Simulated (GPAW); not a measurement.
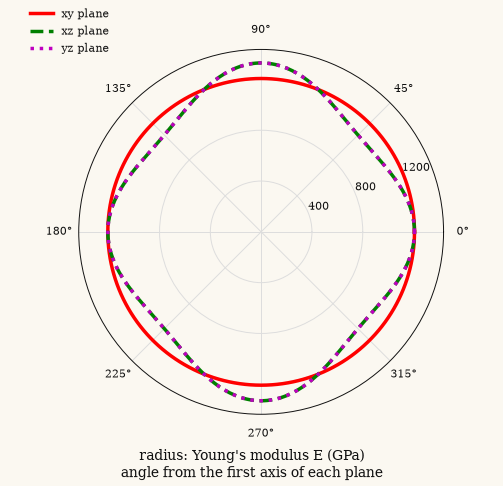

The figure shows the Young's modulus as a function of direction in the xy, xz and yz planes for C, space group P6_3/mmc (No. 194).

Starting cell:
```
CELL_PARAMETERS angstrom
2.50064 0.00000 0.00000
-1.25032 2.16562 0.00000
0.00000 0.00000 4.16234
ATOMIC_POSITIONS crystal
C 0.66667 0.33333 0.93723
C 0.33333 0.66667 0.06277
C 0.33333 0.66667 0.43723
C 0.66667 0.33333 0.56277
```

Calculation (GPAW 26.7.0): PAW DFT in plane waves, on a grid or in atomic orbitals, no spin polarisation; elastic constants in Voigt order on the axes of the given cell. Level: PBE with D3(BJ).

| setting | value |
| --- | --- |
| k mesh | 10×10×6 |
| occupations | Fermi–Dirac |
| smearing width | 0.05 eV |
| potentials | GPAW PAW data sets (gpaw data 1.2.1) |
| wave cutoff | 800 eV |
| read at | relaxed cell |
| program settings | basis pw, grid held yes |

The cell shown is the relaxed one, at which the result was read.

How anisotropic is Young's modulus?

Over all directions E runs from 1075 to 1330 GPa, a ratio of 1.24.

What is E along the Cartesian axes and along their diagonal?

E is 1207 GPa along x, 1207 GPa along y and 1330 GPa along z, and 1081 GPa along the body diagonal x + y + z.

Run time: the PBE+D3(BJ) elastic-constant run behind this (4 atoms in its input) took 6.2 min of wall time on one thread of Intel Xeon Platinum 8488C (Sapphire Rapids). The host was shared with other jobs, which can slow a run.
